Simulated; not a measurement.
**Run report: BiRh, field-gradient calculation**

BiRh (4 atoms in the cell), computed with DFT, LDA, PAW with the program's default frozen-core files, scalar-relativistic, no spin polarisation.

The structure derives from an entry of the Crystallography Open Database. It belongs to a series of runs on one base structure; here: equal xy, yz and zx shear strains of -1 %, PAW files. Figures and captions count atoms from 1; the log counts them from 0 in places.

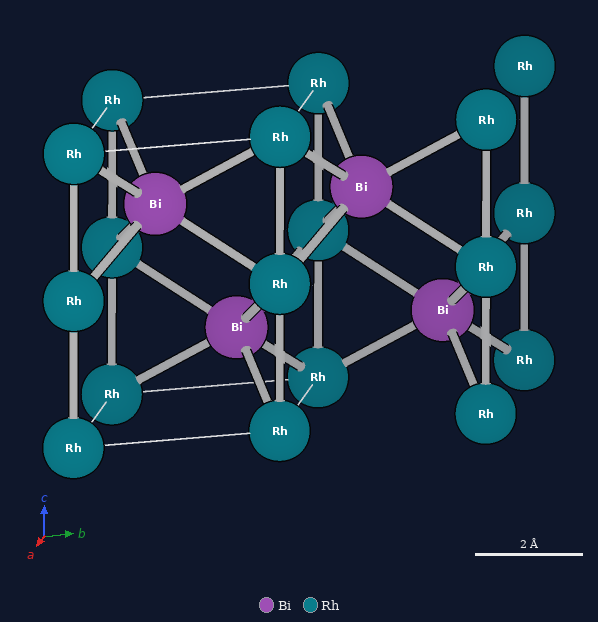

Fig. 1: The structure as given in the input (ball-and-stick view of the cell of the calculation, repeated 1 × 2 × 1, seen slightly off an axis). An atom can appear more than once, as a periodic image.

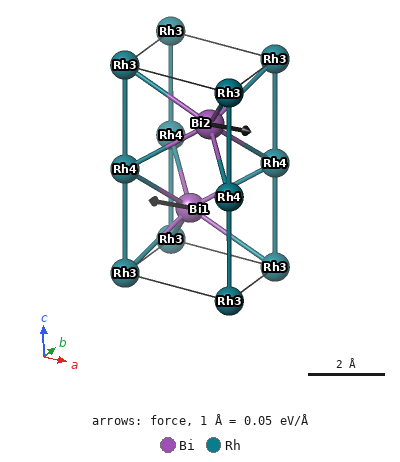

Fig. 2: Forces on the atoms as black arrows (ball-and-stick view of the cell of the calculation, seen slightly off an axis; atoms are numbered from 1 in the order of the input). The largest act on Bi1, Bi2 (0.08 eV/Å). The geometry is not a stationary point of this energy.

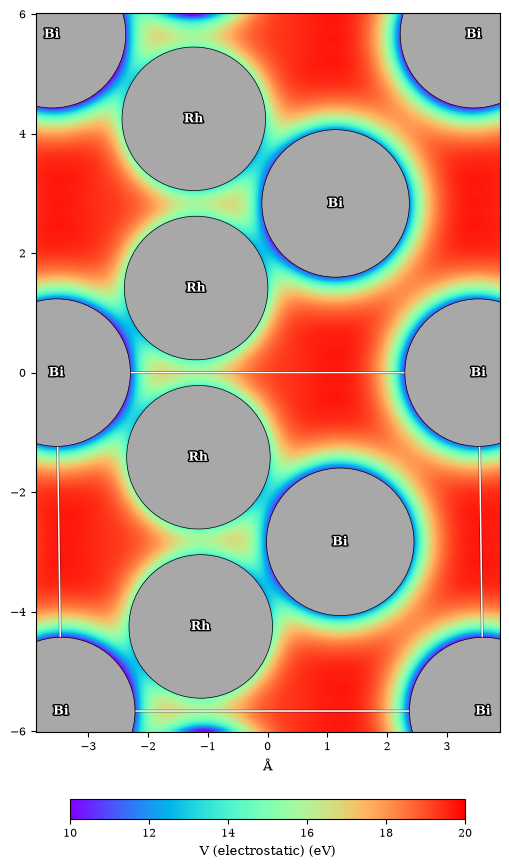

Fig. 3: Electrostatic potential (local pseudopotential plus Hartree) felt by an electron on the (010) plane of the conventional cell. Grey discs, where drawn, cover atomic cores. Outside the cores the potential energy rises away from the atoms and is highest about 2.4 Å from the nearest atoms; outside the discs it spans about 9 eV, and its zero is arbitrary. Core electrons are frozen (PAW), so the fields are smoothed inside the atomic spheres.

The input that produced these results follows, with the program's output.

Input:
```yaml
crystal:
  lattice:
    - [4.0940008647, -0.0204700043, -0.0204700043]
    - [-2.0647279761, 3.5557437541, -0.0074925416]
    - [-0.028315, -0.028315, 5.663]
  atoms:
    - { symbol: Bi, position: [0.3333333333, 0.6666666667, 0.25] }
    - { symbol: Bi, position: [0.6666666667, 0.3333333333, 0.75] }
    - { symbol: Rh, position: [0.0, 0.0, 0.0] }
    - { symbol: Rh, position: [0.0, 0.0, 0.5] }
kpoints:
  mp_grid: { grid: [12, 12, 7] }
scf:
  occupations: { method: fermi_dirac, width: 0.03 }
hamiltonian:
  xc: lda
  pseudopotentials: { kind: paw }
output:
  forces: true
  stress: true
  eigenvalues: true
  efg: { contact_densities: true }
  write_density: true
  write_potential: true
  elf: true
  volumetric_format: npy
```

Launched with:
```bash
dft run input.yaml --threads 1 --pin off --max-ram 4096MiB --backend cpu --events-out ev --progress --plain --runs-dir out
```

The program's output:
```
Rh, Bi: output.efg is read without spin–orbit coupling, which moves field gradients at and beside such atoms by some per cent and up to a factor of two; PAW files take it under magnetization.noncollinear and magnetization.spin_orbit
Engine: dft, aarch64-unknown-linux-gnu
Pseudopotentials: kind: paw
Pseudopotential: Bi, paw, valence charge 15, recommended cutoff 420 eV (normal), Bi.paw
Pseudopotential: Rh, paw, valence charge 17, recommended cutoff 420 eV (normal), Rh.paw
Functional definition: SPW92
  exchange = slater_x
  correlation = pw_c
Crystal: 4 atoms, lattice volume = 82.194 Å³
Basis set: ecut = 420 eV, 1617 PW (Γ)
Bands: 39, of which v1, the nominal top of the filled ones, is band 32 counted from 1 (31 counted from 0)
Symmetry: 2 space group operations
Space group: P-1 (ITA 2), of the structure as read, at distance tolerance 4.3e-5 Å
k-points: 506 of 1008
Non-local potential: Bi, projectors of the file, l = 0: 2, l = 1: 2, l = 2: 2, l = 3: 2
Non-local potential: Rh, projectors of the file, l = 0: 3, l = 1: 2, l = 2: 2, l = 3: 1
PAW form: soft (Blöchl's): semilocal exchange-correlation on the pseudo side does not see the compensation charge
PAW frozen core: Bi, regenerated for the run's functional, and the local potential with it (the file was generated under x = pbe(κ = 0.804, μ = 0.2195149727645171), c = pbe(β = 0.06672455060314922))
PAW frozen core: Rh, regenerated for the run's functional, and the local potential with it (the file was generated under x = pbe(κ = 0.804, μ = 0.2195149727645171), c = pbe(β = 0.06672455060314922))
PAW one-centre angular grid: Bi, 590 points (default); XC on 64 Gauss nodes
PAW one-centre angular grid: Rh, 590 points (default); XC on 64 Gauss nodes
Initial density: superposition of atomic densities (neutral atoms: chi_scale 0, normalization atom), corrected by the library's trained network
Initial wavefunctions: pseudopotential atomic-orbital guess
Functional: x = slater, c = lda
SCF iter   1: F=—  HF=-36729.688942 eV  |F-HF|=—  |Δ(HF+E_count)|=         —  Δρ=8.25e-3  dr2=5.33e-2  ethr=1.77e-3  ⟨swp⟩=6.3  Hψ=79120  notcnv=0  defer=10
preconditioner: auto → Kerker (q_TF=auto, 2.617 Å⁻¹)  [metal: Δε(μ)=0.007 eV  Ē_g=15.737 eV  σ=0.030 eV  W_gap=0.06  n_scr=22 (ndim 8)  ℏωp=28.4 eV  f_vac=0.006  D(μ)=3.28/eV (n_scr^D=22)]
SCF iter   2: F=—  HF=-36729.681987 eV  |F-HF|=—  |Δ(HF+E_count)|=   6.95e-3  Δρ=4.11e-3  dr2=1.35e-2  ethr=8.33e-5  ⟨swp⟩=2.0  Hψ=26372  notcnv=0  defer=734
SCF iter   3: F=—  HF=-36729.679448 eV  |F-HF|=—  |Δ(HF+E_count)|=   2.54e-3  Δρ=5.60e-4  dr2=3.01e-4  ethr=2.11e-5  ⟨swp⟩=2.0  Hψ=23435  notcnv=0  defer=734
SCF iter   4: F=—  HF=-36729.679404 eV  |F-HF|=—  |Δ(HF+E_count)|=   4.37e-5  Δρ=1.40e-4  dr2=2.84e-5  ethr=4.70e-7  ⟨swp⟩=2.7  Hψ=34611  notcnv=0  defer=734
SCF iter   5: F=—  HF=-36729.679398 eV  |F-HF|=—  |Δ(HF+E_count)|=   6.40e-6  Δρ=3.16e-5  dr2=7.68e-7  ethr=4.44e-8  ⟨swp⟩=2.4  Hψ=26487  notcnv=0  defer=734
SCF iter   6: F=-36729.679398 eV  HF=-36729.679398 eV  |F-HF|=1.56e-8  |Δ(HF+E_count)|=   2.48e-7  Δρ=7.77e-6  dr2=3.28e-8  ethr=1.56e-10  ⟨swp⟩=14.3  Hψ=161008  notcnv=0
SCF 1 converged in 6 iterations: F = -36729.679398 eV  dr2 = 3.28e-8
  greatest PAW one-centre occupation: 1.000 electrons in one spin orbital (limit 2), on the Rh atom at site 3 (counted from 0), in its partial waves of l = 0
SCF converged after 6 iterations
Free energy (F): -36729.679398 eV
Harris-Foulkes:  -36729.679398 eV  (|F-HF|=1.56e-8)
Internal energy: -36729.669914 eV  (E = F + TS)
E sigma→0 (E₀):  -36729.674656 eV
Entropy (-TS):   -0.009484 eV (-2.371 meV/atom)
Fermi energy:    16.052130 eV
--- Per-component energies (eV) ---
  E_band       = -398.782445
  E_kinetic    = 1764.981900
  E_local      = -6770.730305  (includes V_loc(G=0)·N_el)
  E_nonlocal   = 1857.506419
  E_hartree    = 2367.156398
  E_xc         = -742.340590
  E_vxc        = -846.266244  (∫ρ·V_xc dr)
  E_paw        = -27642.056885  (= ΣΔE_a)
  E_vpaw       = -1138.580515  (= ΣTr[D̂ρ^β])
  E_aug_tail   = 0.000471  (compensation charges beyond the density's cutoff)
  E_ewald      = -7565.422517
  E_core_change = 1.235195  (= ΣΔE_core)
  E_smearing   = -0.009484  (= −TS)
  E_closure    = 0.000000  (closes the sum)
  Σ components = -36729.679398   (vs F -36729.679398, Δ=0.00e0)
--- Forces (eV/Å), atoms counted from 1 ---
  atom   1  Bi    -0.08106252    -0.00096156    -0.00406630
  atom   2  Bi     0.08106252     0.00096156     0.00406630
  atom   3  Rh     0.00000000     0.00000000     0.00000000
  atom   4  Rh     0.00000000     0.00000000     0.00000000
  max |Σ_I F_I| component: 0.00e0 eV/Å
--- Stress (GPa, compression-positive) ---
       -2.244512       0.581548       0.649266
        0.581548      -2.257764       0.648875
        0.649265       0.648874      -3.545819
  P = ⅓ Tr σ = -2.6827 GPa (-26.827 kbar)
--- PAW observables at the nuclei: V_zz in 10²¹ V/m², potentials from the cell's mean, atoms counted from 1 ---
  atom   1  Bi V_zz =   +18.614638   η = 0.0710   by run symmetry: allowed
            electrostatic potential = -17837.497443 V   contact ρ = 17837191.067063 e/Å³
  atom   2  Bi V_zz =   +18.614638   η = 0.0710   by run symmetry: allowed
            electrostatic potential = -17837.497443 V   contact ρ = 17837191.067063 e/Å³
  atom   3  Rh V_zz =    -2.580892   η = 0.0326   by run symmetry: allowed
            electrostatic potential = -7026.139536 V   contact ρ = 786590.916843 e/Å³
  atom   4  Rh V_zz =    -2.590650   η = 0.0130   by run symmetry: allowed
            electrostatic potential = -7026.139373 V   contact ρ = 786590.942913 e/Å³
--- Band table (eV; the first three rows and the last of 506) ---
  k-point 0: bands = ["-61.8098", "-61.7894", "-30.0042", "-29.8069", "-29.8017", "-29.7735", "-29.7701", "-29.7569", "-6.7335", "-6.7293", "-6.6692", "-6.6661", "-6.6653", "-6.6579", "-6.6460", "-6.6451", "-6.6254", "-6.6238", "2.8418", "5.7081", "10.2364", "11.6414", "11.6514", "12.2617", "13.3501", "13.3835", "14.0452", "14.0627", "15.0625", "15.0636", "17.3419", "17.4100", "17.4137", "19.3382", "19.4782", "20.5995", "20.6268", "21.1114", "22.8243"]
  k-point 1: bands = ["-61.8088", "-61.7905", "-29.9923", "-29.8064", "-29.8008", "-29.7757", "-29.7718", "-29.7667", "-6.7291", "-6.7252", "-6.6686", "-6.6669", "-6.6664", "-6.6584", "-6.6459", "-6.6453", "-6.6288", "-6.6270", "2.9327", "5.4446", "10.6093", "11.7261", "11.7364", "12.3663", "13.4092", "13.4421", "13.8725", "13.8892", "14.8777", "14.8856", "17.0301", "17.6583", "17.7206", "18.4482", "19.8136", "20.5147", "20.5419", "21.8846", "22.8921"]
  k-point 2: bands = ["-61.8060", "-61.7933", "-29.9588", "-29.8122", "-29.7986", "-29.7965", "-29.7756", "-29.7728", "-6.7169", "-6.7137", "-6.6713", "-6.6709", "-6.6665", "-6.6598", "-6.6456", "-6.6454", "-6.6367", "-6.6345", "3.2015", "4.8539", "11.4893", "11.9748", "11.9860", "12.6304", "13.4247", "13.4399", "13.5803", "13.6116", "14.5295", "14.5465", "16.2984", "17.0937", "18.3437", "18.3979", "20.2392", "20.2701", "20.5169", "22.8049", "23.0871"]
  k-point 505: bands = ["-61.8018", "-61.7972", "-29.9096", "-29.8561", "-29.8012", "-29.7992", "-29.7800", "-29.7785", "-6.7123", "-6.7008", "-6.6949", "-6.6795", "-6.6691", "-6.6559", "-6.6218", "-6.6164", "-6.6143", "-6.6122", "4.8159", "4.8552", "10.4341", "10.7831", "12.4024", "12.8081", "12.9148", "13.2356", "13.8963", "14.2736", "14.2841", "14.3998", "14.4817", "14.6423", "17.1242", "18.1370", "18.1598", "19.1260", "20.7826", "21.6478", "24.3327"]
```

File rho_z.tsv:
```
# z_ang	rho[e/angstrom^3]
# format = dft-planar-average/11
# lattice	4.094000865	-0.020470004	-0.020470004
# lattice	-2.064727976	3.555743754	-0.007492542
# lattice	-0.028315000	-0.028315000	5.663000000
# sites	4
# site	83	-0.018897113	2.356593751	1.403931638
# site	83	2.019855001	1.150364998	4.231105817
# site	45	0.000000000	0.000000000	0.000000000
# site	45	-0.014157500	-0.014157500	2.831500000
0.000000	1.176673e0
0.141579	1.119220e0
0.283157	9.666209e-1
0.424736	7.715289e-1
0.566314	6.031228e-1
0.707893	5.233705e-1
0.849471	5.507020e-1
0.991050	6.456760e-1
1.132628	7.524448e-1
1.274207	8.334317e-1
1.415785	8.639993e-1
1.557364	8.334305e-1
1.698942	7.524441e-1
1.840521	6.456772e-1
1.982100	5.507049e-1
2.123678	5.233740e-1
2.265257	6.031257e-1
2.406835	7.715309e-1
2.548414	9.666202e-1
2.689992	1.119212e0
2.831571	1.176661e0
2.973149	1.119212e0
3.114728	9.666202e-1
3.256306	7.715309e-1
3.397885	6.031257e-1
3.539463	5.233740e-1
3.681042	5.507049e-1
3.822621	6.456772e-1
3.964199	7.524441e-1
4.105778	8.334305e-1
4.247356	8.639993e-1
4.388935	8.334317e-1
4.530513	7.524448e-1
4.672092	6.456760e-1
4.813670	5.507020e-1
4.955249	5.233705e-1
5.096827	6.031228e-1
5.238406	7.715289e-1
5.379984	9.666209e-1
5.521563	1.119220e0
```

File v_z.tsv:
```
# z_ang	v_es[eV]	v_tot[eV]
# format = dft-planar-average/11
# xc	lda
# density_cutoff_ev	1680
# datasets	Bi=:simpson_from_first_knot:soft:shift=-2840333	Rh=:simpson_from_first_knot:soft:shift=-1665270
# lattice	4.094000865	-0.020470004	-0.020470004
# lattice	-2.064727976	3.555743754	-0.007492542
# lattice	-0.028315000	-0.028315000	5.663000000
# sites	4
# site	83	-0.018897113	2.356593751	1.403931638
# site	83	2.019855001	1.150364998	4.231105817
# site	45	0.000000000	0.000000000	0.000000000
# site	45	-0.014157500	-0.014157500	2.831500000
0.000000	5.500169e0	-6.889162e0
0.141579	5.797327e0	-6.537170e0
0.283157	6.610075e0	-5.576096e0
0.424736	7.678280e0	-4.309065e0
0.566314	8.585742e0	-3.211935e0
0.707893	8.784953e0	-2.881294e0
0.849471	7.976727e0	-3.626746e0
0.991050	6.424910e0	-5.168731e0
1.132628	4.802081e0	-6.819859e0
1.274207	3.699161e0	-7.968163e0
1.415785	3.320916e0	-8.369317e0
1.557364	3.699149e0	-7.968084e0
1.698942	4.802061e0	-6.819704e0
1.840521	6.424884e0	-5.168512e0
1.982100	7.976691e0	-3.626487e0
2.123678	8.784897e0	-2.881025e0
2.265257	8.585652e0	-3.211683e0
2.406835	7.678148e0	-4.308849e0
2.548414	6.609893e0	-5.575926e0
2.689992	5.797099e0	-6.537041e0
2.831571	5.499921e0	-6.889051e0
2.973149	5.797099e0	-6.537041e0
3.114728	6.609893e0	-5.575926e0
3.256306	7.678148e0	-4.308849e0
3.397885	8.585652e0	-3.211683e0
3.539463	8.784897e0	-2.881025e0
3.681042	7.976691e0	-3.626487e0
3.822621	6.424884e0	-5.168512e0
3.964199	4.802061e0	-6.819704e0
4.105778	3.699149e0	-7.968084e0
4.247356	3.320916e0	-8.369317e0
4.388935	3.699161e0	-7.968163e0
4.530513	4.802081e0	-6.819859e0
4.672092	6.424910e0	-5.168731e0
4.813670	7.976727e0	-3.626746e0
4.955249	8.784953e0	-2.881294e0
5.096827	8.585742e0	-3.211935e0
5.238406	7.678280e0	-4.309065e0
5.379984	6.610075e0	-5.576096e0
5.521563	5.797327e0	-6.537170e0
```

Results in brief:

- outcome: converged
- space group (tolerance 0.01 Å): P-1 (2)
- electrons treated: 64
- free energy: −36729.6794 eV
- Fermi energy: 16.052 eV
- pressure: −2.68 GPa
- field gradient V_zz (10²¹ V/m²): Bi 18.61, Bi 18.61, Rh −2.58, Rh −2.59
- largest force (length of the vector): 0.081 eV/Å
- hardware: 1 thread of Arm Neoverse V2, 112 GiB of memory available, shared host
- wall time: 99 s
- peak memory: 1.2 GiB

Notes:

Warnings of the run: the field gradients leave out spin–orbit coupling. Spin–orbit coupling is left out, which matters for Bi.
